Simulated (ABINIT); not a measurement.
## BeSe (F-43m): G0W0 in ABINIT against the bands in the self-energy

How does the gap of BeSe (F-43m) converge in the bands in the self-energy?

Main program and level: ABINIT 10.8.3; PBE and many-body steps on it, plane waves.

The database entry behind the starting cell differs from later determinations by our own check (about 1.3 % short), so it need not match the best structure at ambient conditions.

## 1. Set-up

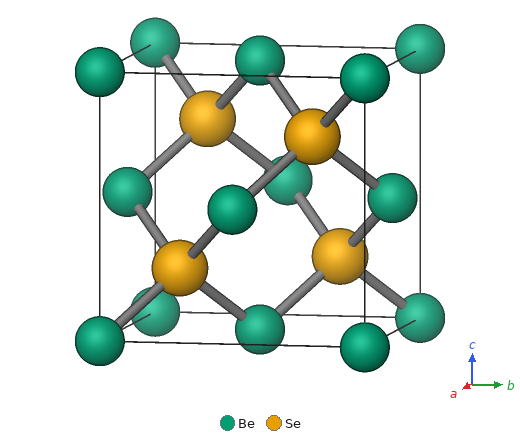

Start, viewed slightly off an axis; beryllium teal, selenium orange. This picture shows the conventional cell, with its axes. Bonds to atoms that aren't drawn are left out. Some periodic images of atoms are drawn too.

The cell and positions come from the Crystallography Open Database and are kept as given unless a step says otherwise.

## 2. Screening, 4×4×4 mesh, 83 bands, screening to 176.9 eV

This step: ABINIT 10.8.3; RPA screening on PBE, plane waves, norm-conserving pseudopotentials.

The RPA dielectric matrix is built and inverted for each q.

The input, run.abi:

```
acell 3*1.0 Angstrom
rprim 
  -0.000000000000 2.535000000000 2.535000000000
  2.535000000000 0.000000000000 2.535000000000
  2.535000000000 2.535000000000 -0.000000000000
ntypat 2
znucl 4 34
natom 2
typat 1 2
xred 
  0.000000000000 0.000000000000 0.000000000000
  0.250000000000 0.250000000000 0.250000000000
pp_dirpath "pseudos"
pseudos "Be.upf, Se.upf"
ecut 39
ngkpt 4 4 4
nshiftk 1
shiftk 0 0 0
kptopt 1
chksymbreak 0
istwfk *1
occopt 1
irdwfk 1
optdriver 3
nband 83
ecuteps 6.5
inclvkb 2
awtr 1
symchi 1
indata_prefix "in"
outdata_prefix "out"
tmpdata_prefix "tmp"
```

Command:

```
> OMP_NUM_THREADS=1 mpirun -n 4 abinit run.abi > log
```

Log:

```text
.Version 10.8.3 of ABINIT. v10.8.2 released Aug 2026.

 Symmetries : space group F-4 3 m (#216); Bravais cF (face-center cubic)
[... echo of the input left out ...]
== DATASET  1 ==================================================================
-   mpi_nproc: 4, omp_nthreads: 1 (-1 if OMP is not activated)

--- !DatasetInfo
iteration_state: {dtset: 1, }
dimensions: {natom: 2, nkpt: 8, mband: 83, nsppol: 1, nspinor: 1, nspden: 1, mpw: 2637, }
cutoff_energies: {ecut:  39.0, pawecutdg:  -1.0, }
electrons: {nelect:   2.00000000E+01, charge:   0.00000000E+00, occopt:   1.00000000E+00, tsmear:   1.00000000E-02, }

 SCREENING: Calculation of the susceptibility and dielectric matrices

 Based on a program developped by R.W. Godby, V. Olevano, G. Onida, and L. Reining.
 Incorporated in ABINIT by V. Olevano, G.-M. Rignanese, and M. Torrent.
.Using double precision arithmetic ; gwpc =  8

[... cell and pseudopotentials left out ...]
--------------------------------------------------------------------------------

 ==== K-mesh for the wavefunctions ====
 Number of points in the irreducible wedge :     8
[... list of points left out ...]
 Together with 24 symmetry operations and time-reversal symmetry
 yields    64 points in the full Brillouin Zone.

 ==== Q-mesh for the screening function ====
 Number of points in the irreducible wedge :     8
[... list of points left out ...]
 Together with 24 symmetry operations and time-reversal symmetry
 yields    64 points in the full Brillouin Zone.

 setmesh: FFT mesh size selected  =    27x   27x   27
          total number of points  =        19683

 vcoul_init : cutoff-mode = AUXILIARY_FUNCTION
 q-points for optical limit:   1
     1)      0.000010    0.000020    0.000030

- screening: taking advantage of time-reversal symmetry
- Maximum band index for partially occupied states nbvw = 10
- Remaining bands to be divided among processors   nbcw = 73
- Number of bands treated by each node ~18

 Number of electrons calculated from density =   20.0000; Expected =   20.0000
 average of density, n =  0.090964
 r_s =    1.3794
 omega_plasma =   29.0931 [eV]

 calculating chi0 at frequencies [eV] :
  1    0.000000E+00    0.000000E+00
  2    0.000000E+00    2.909312E+01

--------------------------------------------------------------------------------
  q-point number  1        q = ( 0.000000, 0.000000, 0.000000) [r.l.u.]
--------------------------------------------------------------------------------
[... chi0 elements left out ...]
 For q-point:  0.000010 0.000020 0.000030
  dielectric constant =   6.9363
  dielectric constant without local fields =   7.9192

  Average fulfillment of the sum rule on Im[epsilon] for q-point    1 :     62.69  [%]
[... wings left out ...]
  q-point number  2        q = ( 0.250000, 0.000000, 0.000000) [r.l.u.]
--------------------------------------------------------------------------------
[... chi0 elements left out ...]
  Average fulfillment of the sum rule on Im[epsilon] for q-point    2 :     75.41  [%]

 [... 6 further q-points ...]
```

Elapsed: 30 s, on 4 MPI ranks of Arm Neoverse N1, shared host; peak memory 0.6 GiB; 2 min of CPU time.

This step gave:

```
ε∞ with local fields, on this mesh, along the program's q direction : 6.936
the same without local fields                                       : 7.919
plasma frequency                                                    : 29.09 eV
plane waves in the screening matrix                                 : 169
```

Local fields lower ε∞ by 12 %. On a Γ-centred mesh this coarse the value itself is usually too large, while a short band sum pulls it down.

## 3. 18 bands

This step: G0W0 on PBE, plane waves, norm-conserving pseudopotentials.

run.abi: that of step 2 with these lines changed.

```diff
@@ -23,8 +23,17 @@
 irdwfk 1
-optdriver 3
-nband 83
+optdriver 4
+nband 18
+gwcalctyp 0
+ecutsigx 39
+symsigma 1
+nkptgw 2
+kptgw 
+  0.0000000000 0.0000000000 0.0000000000
+  0.5000000000 0.5000000000 0.0000000000
+bdgw 
+  8 14
+  9 12
 ecuteps 6.5
-inclvkb 2
-awtr 1
-symchi 1
+irdscr 1
+ppmodel 1
 indata_prefix "in"
```

Log:

```text
.Version 10.8.3 of ABINIT. v10.8.2 released Aug 2026.

 Symmetries : space group F-4 3 m (#216); Bravais cF (face-center cubic)
[... echo of the input left out ...]
== DATASET  1 ==================================================================
-   mpi_nproc: 4, omp_nthreads: 1 (-1 if OMP is not activated)

--- !DatasetInfo
iteration_state: {dtset: 1, }
dimensions: {natom: 2, nkpt: 8, mband: 18, nsppol: 1, nspinor: 1, nspden: 1, mpw: 2637, }
cutoff_energies: {ecut:  39.0, pawecutdg:  -1.0, }
electrons: {nelect:   2.00000000E+01, charge:   0.00000000E+00, occopt:   1.00000000E+00, tsmear:   1.00000000E-02, }

 SIGMA: Calculation of the GW corrections

 Based on a program developped by R.W. Godby, V. Olevano, G. Onida, and L. Reining.
 Incorporated in ABINIT by V. Olevano, G.-M. Rignanese, and M. Torrent.
.Using double precision arithmetic ; gwpc =  8

[... cell and pseudopotentials left out ...]
--------------------------------------------------------------------------------

 ==== K-mesh for the wavefunctions ====
 Number of points in the irreducible wedge :     8
[... list of points left out ...]
 Together with 24 symmetry operations and time-reversal symmetry
 yields    64 points in the full Brillouin Zone.

 ==== Q-mesh for screening function ====
 Number of points in the irreducible wedge :     8
[... list of points left out ...]
 Together with 24 symmetry operations and time-reversal symmetry
 yields    64 points in the full Brillouin Zone.

 vcoul_init : cutoff-mode = AUXILIARY_FUNCTION
 q-points for optical limit:   1
     1)      0.000010    0.000020    0.000030
 setmesh: FFT mesh size selected  =    40x   40x   40
          total number of points  =        64000

 Number of electrons calculated from density =   20.0000; Expected =   20.0000
 average of density, n =  0.090964
 r_s =    1.3794
 omega_plasma =   29.0931 [eV]

 === KS Band Gaps ===
  >>>> For spin  1
   Minimum direct gap =   4.6980 [eV], located at k-point      :   0.0000  0.0000  0.0000
   Fundamental gap    =   2.5364 [eV], Top of valence bands at :   0.0000  0.0000  0.0000
                                       Bottom of conduction at :   0.5000  0.5000  0.0000
 SIGMA fundamental parameters:
 PLASMON POLE MODEL  1
 number of plane-waves for SigmaX                 2637
 number of plane-waves for SigmaC and W            169
 number of plane-waves for wavefunctions          2637
 number of bands                                    18
 number of independent spin polarizations            1
 number of spinorial components                      1
 number of k-points in IBZ                           8
 number of q-points in IBZ                           8
 number of symmetry operations                      24
 number of k-points in BZ                           64
 number of q-points in BZ                           64
 number of frequencies for dSigma/dE                 9
 frequency step for dSigma/dE [eV]                0.25
 number of omega for Sigma on real axis              0
 max omega for Sigma on real axis  [eV]           0.00
 zcut for avoiding poles [eV]                     0.10

 EPSILON^-1 parameters (SCR file):
 dimension of the eps^-1 matrix on file            169
 dimension of the eps^-1 matrix used               169
 number of plane-waves for wavefunctions          2637
 number of bands                                    83
 number of q-points in IBZ                           8
 number of frequencies                               2
 number of real frequencies                          1
 number of imag frequencies                          1

 matrix elements of self-energy operator (all in [eV])

 Perturbative Calculation

--- !SelfEnergy_ee
iteration_state: {dtset: 1, }
kpoint     : [   0.000,    0.000,    0.000, ]
spin       : 1
KS_gap     :    4.698
QP_gap     :    6.327
Delta_QP_KS:    1.629
data: !SigmaeeData |
     Band     E0 <VxcDFT>   SigX SigC(E0)      Z dSigC/dE  Sig(E)    E-E0       E
        8   4.095 -14.348 -18.023   3.050   0.823  -0.215 -14.862  -0.515   3.580
        9   4.095 -14.348 -18.023   3.050   0.823  -0.215 -14.862  -0.515   3.580
       10   4.095 -14.348 -18.023   3.050   0.823  -0.215 -14.862  -0.515   3.580
       11   8.793 -12.390  -7.761  -3.287   0.831  -0.204 -11.275   1.114   9.907
       12   9.119 -10.924  -5.780  -3.041   0.832  -0.202  -9.174   1.749  10.868
       13   9.119 -10.924  -5.780  -3.041   0.832  -0.202  -9.174   1.749  10.868
       14   9.119 -10.924  -5.780  -3.041   0.832  -0.202  -9.174   1.749  10.868

--- !SelfEnergy_ee
iteration_state: {dtset: 1, }
kpoint     : [   0.500,    0.500,    0.000, ]
spin       : 1
KS_gap     :    5.347
QP_gap     :    7.089
Delta_QP_KS:    1.743
data: !SigmaeeData |
     Band     E0 <VxcDFT>   SigX SigC(E0)      Z dSigC/dE  Sig(E)    E-E0       E
        9   1.285 -12.815 -17.053   3.357   0.808  -0.238 -13.527  -0.712   0.573
       10   1.285 -12.815 -17.053   3.357   0.808  -0.238 -13.527  -0.712   0.573
       11   6.631  -9.438  -5.262  -2.949   0.840  -0.191  -8.407   1.031   7.662
       12   8.295 -10.266  -5.601  -2.992   0.837  -0.195  -8.866   1.400   9.695

== END DATASET(S) ==============================================================
================================================================================

 -outvars: echo values of variables after computation  --------
           etotal      0.0000000000E+00
            nband          18
             nkpt           8
          spgroup         216
 [... the other variables as echoed above ...]

 Calculation completed.
```

It took 4.9 s on 4 MPI ranks; peak memory 0.55 GiB.

This step gave:

```yaml
g0w0_gap_on_the_points_computed: 4.082 eV
starting_gap_on_the_mesh: 2.536 eV
k_of_the_valence_top: 0, 0, 0
k_of_the_conduction_bottom: 0.5, 0.5, 0
z_at_the_valence_top: 0.823
z_at_the_conduction_bottom: 0.84
least_direct_g0w0_gap_on_the_computed_points: 6.327 eV
```

## 4. 28 bands

The self-energy is evaluated for the states that the input lists, and the levels follow from it, in one-shot runs by the linearised quasiparticle equation.

run.abi: that of step 3 with these lines changed.

```diff
@@ -24,3 +24,3 @@
 optdriver 4
-nband 18
+nband 28
 gwcalctyp 0
```

Log:

```text
.Version 10.8.3 of ABINIT. v10.8.2 released Aug 2026.

 Symmetries : space group F-4 3 m (#216); Bravais cF (face-center cubic)
[... echo of the input left out ...]
== DATASET  1 ==================================================================
-   mpi_nproc: 4, omp_nthreads: 1 (-1 if OMP is not activated)

--- !DatasetInfo
iteration_state: {dtset: 1, }
dimensions: {natom: 2, nkpt: 8, mband: 28, nsppol: 1, nspinor: 1, nspden: 1, mpw: 2637, }
cutoff_energies: {ecut:  39.0, pawecutdg:  -1.0, }
electrons: {nelect:   2.00000000E+01, charge:   0.00000000E+00, occopt:   1.00000000E+00, tsmear:   1.00000000E-02, }

 SIGMA: Calculation of the GW corrections

 Based on a program developped by R.W. Godby, V. Olevano, G. Onida, and L. Reining.
 Incorporated in ABINIT by V. Olevano, G.-M. Rignanese, and M. Torrent.
.Using double precision arithmetic ; gwpc =  8

[... cell and pseudopotentials left out ...]
--------------------------------------------------------------------------------

 ==== K-mesh for the wavefunctions ====
 Number of points in the irreducible wedge :     8
[... list of points left out ...]
 Together with 24 symmetry operations and time-reversal symmetry
 yields    64 points in the full Brillouin Zone.

 ==== Q-mesh for screening function ====
 Number of points in the irreducible wedge :     8
[... list of points left out ...]
 Together with 24 symmetry operations and time-reversal symmetry
 yields    64 points in the full Brillouin Zone.

 vcoul_init : cutoff-mode = AUXILIARY_FUNCTION
 q-points for optical limit:   1
     1)      0.000010    0.000020    0.000030
 setmesh: FFT mesh size selected  =    40x   40x   40
          total number of points  =        64000

 Number of electrons calculated from density =   20.0000; Expected =   20.0000
[...]
number of omega for Sigma on real axis              0
 max omega for Sigma on real axis  [eV]           0.00
 zcut for avoiding poles [eV]                     0.10

 EPSILON^-1 parameters (SCR file):
 dimension of the eps^-1 matrix on file            169
 dimension of the eps^-1 matrix used               169
 number of plane-waves for wavefunctions          2637
 number of bands                                    83
 number of q-points in IBZ                           8
 number of frequencies                               2
 number of real frequencies                          1
 number of imag frequencies                          1

 matrix elements of self-energy operator (all in [eV])

 Perturbative Calculation

--- !SelfEnergy_ee
iteration_state: {dtset: 1, }
kpoint     : [   0.000,    0.000,    0.000, ]
spin       : 1
KS_gap     :    4.698
QP_gap     :    6.408
Delta_QP_KS:    1.710
data: !SigmaeeData |
     Band     E0 <VxcDFT>   SigX SigC(E0)      Z dSigC/dE  Sig(E)    E-E0       E
        8   4.095 -14.348 -18.023   2.427   0.815  -0.227 -15.366  -1.018   3.077
        9   4.095 -14.348 -18.023   2.427   0.815  -0.227 -15.366  -1.018   3.077
       10   4.095 -14.348 -18.023   2.427   0.815  -0.227 -15.366  -1.018   3.077
[...]
--- !SelfEnergy_ee
iteration_state: {dtset: 1, }
kpoint     : [   0.500,    0.500,    0.000, ]
spin       : 1
KS_gap     :    5.347
QP_gap     :    7.064
Delta_QP_KS:    1.717
data: !SigmaeeData |
     Band     E0 <VxcDFT>   SigX SigC(E0)      Z dSigC/dE  Sig(E)    E-E0       E
[...]
11   6.631  -9.438  -5.262  -3.455   0.832  -0.202  -8.838   0.600   7.231
       12   8.295 -10.266  -5.601  -3.574   0.828  -0.208  -9.363   0.903   9.198

== END DATASET(S) ==============================================================
================================================================================

 -outvars: echo values of variables after computation  --------
           etotal      0.0000000000E+00
            nband          28
             nkpt           8
          spgroup         216
 [... the other variables as echoed above ...]

 Calculation completed.
```

It took 5.5 s on 4 MPI ranks; peak memory 0.55 GiB.

This step gave:

| Property | Result |
| --- | --- |
| G0W0 gap on the points computed | 4.154 eV |
| starting gap on the mesh | 2.536 eV |
| k of the valence top | 0, 0, 0 |
| k of the conduction bottom | 0.5, 0.5, 0 |
| Z at the valence top | 0.815 |
| Z at the conduction bottom | 0.832 |
| least direct G0W0 gap on the computed points | 6.408 eV |

The gap on the mesh goes from 2.54 eV to 4.15 eV, a correction of +1.62 eV.

## 5. 53 bands

run.abi: that of step 4 with these lines changed.

```diff
@@ -24,3 +24,3 @@
 optdriver 4
-nband 28
+nband 53
 gwcalctyp 0
```

Log:

```text
.Version 10.8.3 of ABINIT. v10.8.2 released Aug 2026.

 Symmetries : space group F-4 3 m (#216); Bravais cF (face-center cubic)
[... echo of the input left out ...]
== DATASET  1 ==================================================================
-   mpi_nproc: 4, omp_nthreads: 1 (-1 if OMP is not activated)

--- !DatasetInfo
iteration_state: {dtset: 1, }
dimensions: {natom: 2, nkpt: 8, mband: 53, nsppol: 1, nspinor: 1, nspden: 1, mpw: 2637, }
cutoff_energies: {ecut:  39.0, pawecutdg:  -1.0, }
[...]
Band     E0 <VxcDFT>   SigX SigC(E0)      Z dSigC/dE  Sig(E)    E-E0       E
[...]
11   6.631  -9.438  -5.262  -3.759   0.829  -0.206  -9.092   0.346   6.977
       12   8.295 -10.266  -5.601  -3.929   0.824  -0.214  -9.659   0.607   8.901

== END DATASET(S) ==============================================================
================================================================================

 -outvars: echo values of variables after computation  --------
           etotal      0.0000000000E+00
            nband          53
             nkpt           8
          spgroup         216
 [... the other variables as echoed above ...]

 Calculation completed.
```

Run time: 7.5 s. Hardware: 4 MPI ranks; peak memory 0.55 GiB; 30 s of CPU time.

Numbers from this step:

| Item | Value |
| --- | --- |
| G0W0 gap on the points computed | 4.271 eV |
| starting gap on the mesh | 2.536 eV |
| k of the valence top | 0, 0, 0 |
| k of the conduction bottom | 0.5, 0.5, 0 |
| least direct G0W0 gap on the computed points | 6.454 eV |

Against the run before, the gap moves by +0.117 eV.

## 6. 83 bands

run.abi: that of step 5 with these lines changed.

```diff
@@ -24,3 +24,3 @@
 optdriver 4
-nband 53
+nband 83
 gwcalctyp 0
```

Log:

```text
.Version 10.8.3 of ABINIT. v10.8.2 released Aug 2026.

 Symmetries : space group F-4 3 m (#216); Bravais cF (face-center cubic)
[... echo of the input left out ...]
== DATASET  1 ==================================================================
-   mpi_nproc: 4, omp_nthreads: 1 (-1 if OMP is not activated)

--- !DatasetInfo
iteration_state: {dtset: 1, }
dimensions: {natom: 2, nkpt: 8, mband: 83, nsppol: 1, nspinor: 1, nspden: 1, mpw: 2637, }
cutoff_energies: {ecut:  39.0, pawecutdg:  -1.0, }
[...]
Band     E0 <VxcDFT>   SigX SigC(E0)      Z dSigC/dE  Sig(E)    E-E0       E
[...]
11   6.631  -9.438  -5.262  -3.849   0.828  -0.207  -9.167   0.271   6.902
       12   8.295 -10.266  -5.601  -4.035   0.823  -0.215  -9.747   0.519   8.814

== END DATASET(S) ==============================================================
================================================================================

 -outvars: echo values of variables after computation  --------
           etotal      0.0000000000E+00
            nband          83
             nkpt           8
          spgroup         216
 [... the other variables as echoed above ...]

 Calculation completed.
```

Wall time 9.6 s (4 MPI ranks); peak memory 0.58 GiB; 38 s of CPU time.

This step gave:

* G0W0 gap on the points computed: 4.326 eV
* starting gap on the mesh: 2.536 eV
* k of the valence top: 0, 0, 0
* k of the conduction bottom: 0.5, 0.5, 0
* least direct G0W0 gap on the computed points: 6.469 eV

Against the run before, the gap moves by +0.055 eV.

## 7. Side by side

Times are wall times on 4 MPI ranks of Arm Neoverse N1, shared host, good to a factor of about two. A run's time includes the screening step that it read.

| run | mesh | bands | screening cutoff (eV) | DFT gap (eV) | gap on the mesh (eV) | direct (eV) | ε∞ used | time |
| --- | --- | --- | --- | --- | --- | --- | --- | --- |
| 18 bands | 4×4×4 | 18 | 176.9 | 2.536 | 4.082 | 6.327 | 6.94 | 35 s |
| 28 bands | 4×4×4 | 28 | 176.9 | 2.536 | 4.154 | 6.408 | 6.94 | 36 s |
| 53 bands | 4×4×4 | 53 | 176.9 | 2.536 | 4.271 | 6.454 | 6.94 | 38 s |
| 83 bands | 4×4×4 | 83 | 176.9 | 2.536 | 4.326 | 6.469 | 6.94 | 40 s |

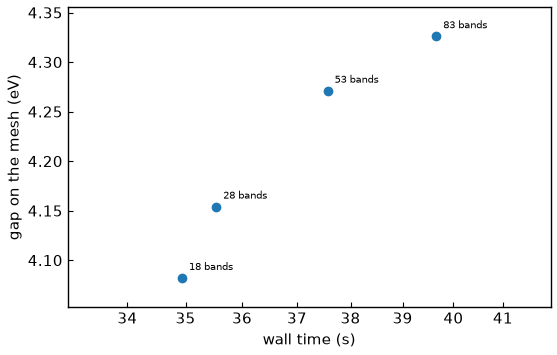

Result against wall time.

## 8. Summary of results

```yaml
18_bands: 4.082 eV
28_bands: 4.154 eV
53_bands: 4.271 eV
83_bands: 4.326 eV
known_limits: not at the basis limit; exchange with frozen shells missing; no spin-orbit coupling; coarse k mesh
```

In words: The setting moved: bands in the self-energy. From 18 bands to 83 bands the gap moves by +0.24 eV. The last step still moves it by +0.055 eV. Bands and screening cutoff are coupled, so a series along one setting does not show full convergence. Bands and cutoff are finite, so the gap is not at the basis limit. The miss can reach some tenths of an eV and take either sign; the mesh is an error of its own. In the G0W0 runs levels were corrected at 2 k points alone, so a gap called «on the mesh» is the least over those, and an edge elsewhere would be missed. The 4×4×4 mesh is coarse for this cell, which bears on the long-range parts of exchange and screening. The norm-conserving file of at least one element keeps a d shell over frozen s and p shells of the same row. Exchange with those shells is missing from the self-energy, an error of 0.3 to 0.9 eV in cases checked, whose sign depends on which edge lies on those atoms. The many-body steps are scalar-relativistic: spin-orbit coupling is not in them.

[Paths, hosts, dates, memory and timing lines, banners, echoed tables and standing remarks are left out of the program output.]

[Logs are printed without paths, hosts, clocks, repeated set-up lines and the standing remarks that a program may print on its own settings, such as how far it seeks lower states.]

[Runs of the session that timed out or met a known fault of the program may be left out.]

[Hosts, paths, dates, database ids (printed as entryN), source tags and the programs' standing remarks are cut or masked in the printed files.]

[G0W0 gaps are taken among the corrected bands and points alone; a level outside them can change the order at an edge.]

[Where the unnamed code stands beside ABINIT at settings called matched, ABINIT's density can come from a denser mesh and the files from another edition; pairs whose starting gaps differed by over 0.03 eV were left out, so agreement reads better than it is.]
